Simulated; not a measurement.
# BP (F-43m): Mo_B, q = −1, part 2 of 2

How does the lattice of BP (F-43m) respond to Mo_B at charge −1, and which states lie at the filling edge? The model is a cell of 54 host atoms with 1 B taken out and 1 Mo put in.

Plane-wave PAW DFT, r2SCAN; relaxation and single points of a defect supercell at fixed charge in a uniform background.

So far: Starting point; Relaxing the atoms, r2SCAN.

## Step 3: Single point on the relaxed structure

Level of this step: plane-wave PAW DFT, r2SCAN; single point of a charged defect supercell on the structure relaxed with r2SCAN; PAW set soft_1.

This run also reports how far each state near the gap is spread.

qm1.point/input.yaml

```yaml
crystal:
  checkpoint: "../qm1.relax.run"
  host: checkpoint
total_charge: -1
basis:
  ecutwfc: 500
  xc_grid: 2
hamiltonian:
  xc: r2scan
  pseudopotentials: { kind: paw, paw: { folder: soft_1 } }
kpoints:
  mp_grid: { grid: [2, 2, 2], shift: [0.5, 0.5, 0.5] }
scf:
  occupations: { method: fixed }
  max_iter: 100
output:
  forces: true
  eigenvalues: true
  charged_corrections:
    epsilon: 9.31
    static_epsilon: 9.42
    defect_position: [0.666667, 0.333333, 0.666667]
  eigenstates: { localisation: true }
  populations: true
  band_densities: [{ bands: [v1, v1] }, { bands: [c1, c1] }]
  write_density: true
  write_potential: true
  volumetric_format: npy
checkpoint:
  read: "../qm1.relax.run"
  write: "../qm1.point.run"
  compress: false
  write_wavefunctions: false
  write_every: 100000
```

On the command line:

```sh
> dft run input.yaml --threads 4 --pin off --max-ram 7536MiB --backend cpu --events-out ev --progress --plain --runs-dir out
```

Numbers of over 12 decimals in the logs are rounded to 6 here.

The program printed:

```text
[...]
crystal.checkpoint: the structure is that of <dir>, a `relax` run, at its step 5: its result, under r2scan at a charge of -1 e; 54 atoms read, 0 with a starting moment; crystal.structure_sha256 for this input is
[...]
Crystal: 54 atoms, lattice volume = 630.129 Å³
Basis set: ecut = 500 eV, 16049 PW (Γ), exchange–correlation on 144×144×144 points (8 copies of the dense FFT grid, shifted against one another)
Bands: 168, of which v1, the nominal top of the filled ones, is band 114 counted from 1 (113 counted from 0)
Symmetry: 1 space group operations
[...]
k-points: 4 of 8 (time reversal used)
[...]
SCF iter   1: F=—  HF=-29545.795928 eV  |F-HF|=—  |Δ(HF+E_count)|=         —  Δρ=1.97e-6  dr2=2.09e-8  dr2_τ=1.01e-9  ethr=2.90e-11  ⟨swp⟩=3.0  Hψ=1587  notcnv=0
[...]
SCF iter   2: F=-29545.795928 eV  HF=-29545.795928 eV  |F-HF|=4.52e-9  |Δ(HF+E_count)|=   7.95e-9  Δρ=1.26e-6  dr2=8.52e-9  dr2_τ=3.70e-10  ethr=9.17e-12  ⟨swp⟩=10.0  Hψ=3277  notcnv=0
SCF 1 converged in 2 iterations: F = -29545.795928 eV  dr2 = 8.52e-9
[...]
SCF converged after 2 iterations
Free energy (F): -29545.795928 eV
[...]
Internal energy: -29545.795928 eV  (E = F + TS)
E sigma→0 (E₀):  -29545.795928 eV
Fermi energy:    10.670905 eV
[...]
--- Forces (eV/Å), atoms counted from 1 ---
  atom   1  B      0.00067806    -0.00046270    -0.00086011
  atom   2  P     -0.00014970    -0.00490525    -0.00105689
  [... 19 atoms left out ...]
  atom  22  P     -0.00461293    -0.00656615    -0.00991657
  [... 1 atom left out ...]
  atom  24  P      0.00084137     0.00304324     0.00303950
  atom  25  B     -0.00057974    -0.00037015     0.00012480
  [... 2 atoms left out ...]
  atom  28  P     -0.00094053    -0.00131773    -0.00579308
  atom  29  B      0.00195439    -0.00094901     0.00160448
  [... 5 atoms left out ...]
  atom  35  B      0.00210750    -0.00100445     0.00874377
  [... 4 atoms left out ...]
  atom  40  P     -0.00369078    -0.00014148     0.00568077
  [... 2 atoms left out ...]
  atom  43  B      0.00120272     0.00030784    -0.00184192
  [... 3 atoms left out ...]
  atom  47  Mo    -0.00103179    -0.00310282    -0.00257822
  [... 5 atoms left out ...]
  atom  53  B      0.00206024    -0.00068491     0.00080877
  [... 1 atom left out ...]
  max |Σ_I F_I| component: 2.17e-3 eV/Å
--- Charged-cell corrections in eV (Makov–Payne, q = -1.000 e, ε = 9.310 of the electrons, 9.420 with the ions) ---
[...]
E_corr1          = +0.260537  (monopole, q²α_M/2εL)
  F Makov-Payne    = n/a  (the rows are of the electrons' constant alone; dft place-levels tells what screens the charge)
[...]
--- Band table (eV) ---
[...]
[... further k-points left out ...]
--- Löwdin populations: 54 sites ---
  site symbol       q [e]
     0      B      3.6446
     1      P      4.2729
  [... 19 atoms left out ...]
    21      P      4.4063
  [... 1 atom left out ...]
    23      P      4.4173
    24      B      3.6829
  [... 2 atoms left out ...]
    27      P      4.4174
    28      B      3.6834
  [... 5 atoms left out ...]
    34      B      3.6828
  [... 4 atoms left out ...]
    39      P      4.4172
  [... 2 atoms left out ...]
    42      B      3.6827
  [... 3 atoms left out ...]
    46     Mo     14.2303
  [... 5 atoms left out ...]
    52      B      3.6828
  [... 1 atom left out ...]
  spilling = 0.008743 (of n_electrons = 228.000000)
--- Band densities, each state counted as filled ---
  window                                       electrons  max residual (eV)  cut levels
  bands: [v1, v1]                               2.000000             2.1e-9           1
  bands: [c1, c1]                               2.000000             3.1e-5           0
```

Run time: 30 s. Hardware: 4 threads of Arm Neoverse V1, shared host; peak memory 2.7 GiB; 2 min of CPU time.

From eigenstates.tsv, first k-point; energies on the run's zero. The participation number counts the atoms that a state is spread over, of 54; bands count from 0.

| spin | band | energy (eV) | occupation | participation | largest share on | share |
| --- | --- | --- | --- | --- | --- | --- |
| both | 108 | 8.512 | 2.00 | 27.6 | Mo47 | 0.12 |
| both | 109 | 8.656 | 2.00 | 25.5 | Mo47 | 0.13 |
| both | 110 | 9.210 | 2.00 | 49.0 | Mo47 | 0.05 |
| both | 111 | 9.210 | 2.00 | 49.0 | Mo47 | 0.05 |
| both | 112 | 10.205 | 2.00 | 3.9 | Mo47 | 0.49 |
| both | 113 | 10.205 | 2.00 | 3.9 | Mo47 | 0.49 |
| both | 114 | 11.461 | 0.00 | 49.8 | P22 | 0.04 |
| both | 115 | 11.558 | 0.00 | 49.5 | B21 | 0.03 |
| both | 116 | 11.559 | 0.00 | 49.5 | B21 | 0.03 |
| both | 117 | 11.768 | 0.00 | 44.9 | P30 | 0.03 |
| both | 118 | 11.768 | 0.00 | 44.9 | P42 | 0.03 |

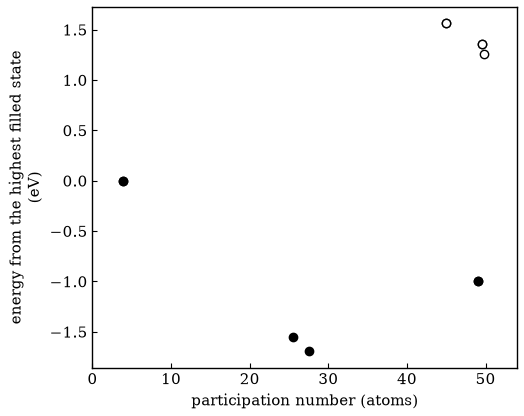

States next to the filling edge at the first k-point: energy against spread. Filled marks are occupied, open marks empty.

Under r2SCAN at the first k-point of a 2×2×2 shifted mesh, the highest filled state is spread over 4 of 54 atoms, and the lowest empty one, 1.26 eV above it, is spread over 50 of 54 atoms.

Valence electrons by atom (Löwdin), nearest atoms first, with the excess over far atoms of the same element, which can also hold differences between inequivalent host sites (the log counts sites from 0):

| atom | distance from the centre (Å) | electrons | excess |
| --- | --- | --- | --- |
| Mo47 | 0.02 | 14.230 | - |
| P28 | 2.19 | 4.417 | 0.123 |
| P24 | 2.19 | 4.417 | 0.123 |
| P40 | 2.19 | 4.417 | 0.123 |
| P22 | 2.20 | 4.406 | 0.112 |
| B53 | 3.24 | 3.683 | 0.037 |
| B43 | 3.24 | 3.683 | 0.037 |
| B35 | 3.24 | 3.683 | 0.037 |

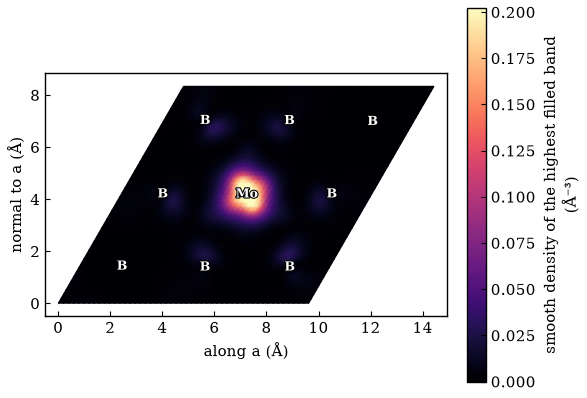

Smooth density of the highest filled band in the ac plane at fractional y = 0.333, through the centre, with atoms of B and Mo within 0.45 Å of it.

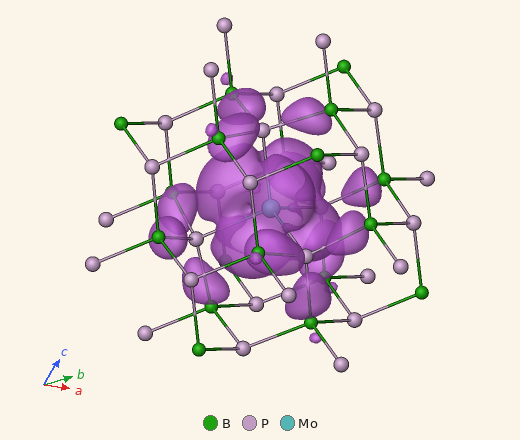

Surface of smooth density of the highest filled band = 0.011 Å⁻³, which holds about 70 % of the integral of its size. Atoms within 5.5 Å of the centre are drawn.

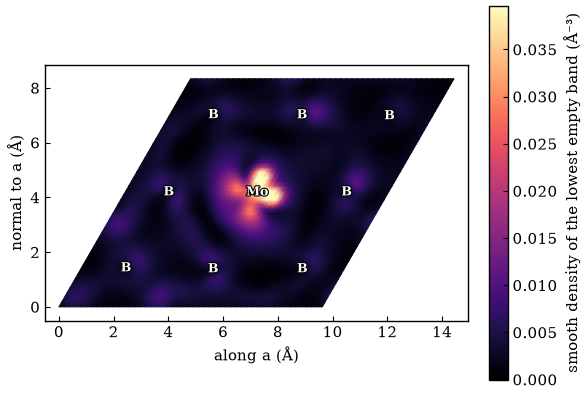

Smooth density of the lowest empty band in the ac plane at fractional y = 0.333, through the centre, with atoms of B and Mo within 0.45 Å of it.

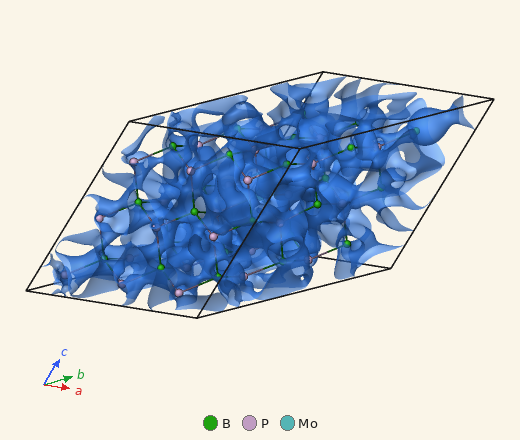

Surface of smooth density of the lowest empty band = 0.0028 Å⁻³, which holds about 70 % of the integral of its size.

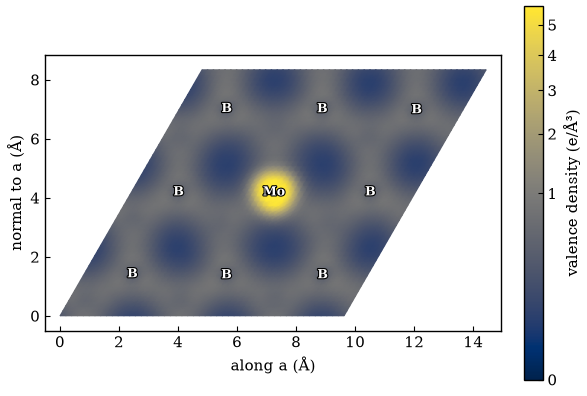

Valence density in the ac plane at fractional y = 0.333, through the centre, with atoms of B and Mo within 0.45 Å of it. It is the smooth field of the valence electrons, not physical close to the nuclei. The colour scale is stretched toward low values.

From the caveats of place-levels on the r2SCAN run of this state at a 2×2×2 shifted mesh, each cut to its opening words:

- charge −1: its alignment with the host at atomic sites is doubtful: the mean over the far sites moves by +0.1128 eV from their farther parts to their nearer, more than [...]

## Step 4: What came out

* charge: −1
* total moment: none, the run has no spin polarisation
* energy gained in the first finished relaxation of this state as set up: 5.79 eV, from the randomly displaced start
* largest displacement from the ideal sites: 0.24 Å
* neighbours of Mo47: P 2.19, P 2.19, P 2.19, P 2.19, B 3.24, B 3.24, B 3.24, B 3.25, B 3.25, B 3.25, B 3.25, B 3.25, B 3.25, B 3.26 Å
* correction by place-levels, image charge and alignment (r2SCAN): -0.15 eV
* move of Mo47 off its site: 0.01 Å
* highest filled state at the first k-point: spread over 4 of 54 atoms
* lowest empty state at the first k-point: 1.26 eV above it, spread over 50 of 54 atoms

At charge −1 the cell relaxes by 5.79 eV from its start (a figure that depends in part on that start) in its first finished relaxation; after the last one (r2SCAN) atoms stand up to 0.24 Å from the ideal sites; at the first k-point the highest filled state is spread over 4 of 54 atoms and the lowest empty one lies 1.26 eV above it. place-levels (r2SCAN) holds charge −1 at 0 μB (lowest), 2 μB (0.63 eV over the lowest) and 4 μB (1.31 eV over the lowest), and puts (0/−1) at 1.23 eV above the valence top, with a gap of 1.41 eV. The energy fell by 5.792 eV from the randomly displaced start; against the sites as typed, P22 ends farthest off, by 0.24 Å, once the mean shift is taken out. Against a neutral run at the same places, place-levels reads the difference in charge as narrow (1.04 Å where it is widest against the cell, wide from 1.36 Å); the carrier so read can be that of either run. Limits: r2SCAN makes the gap too small and tends to spread out bound carriers.

[Logs are printed without paths, hosts, clocks, repeated set-up lines and the standing remarks that a program may print on its own settings, such as how far it seeks lower states.]

[Hosts, paths, dates, database ids (printed as entryN), source tags and the programs' standing remarks are cut or masked in the printed files.]

[A defect's name tells the site on which it was built; relaxed atoms can leave that site.]

[For some hosts the program warned that the k-mesh of the response run may be too coarse for force constants and the static dielectric constant; such warnings are not shown here.]
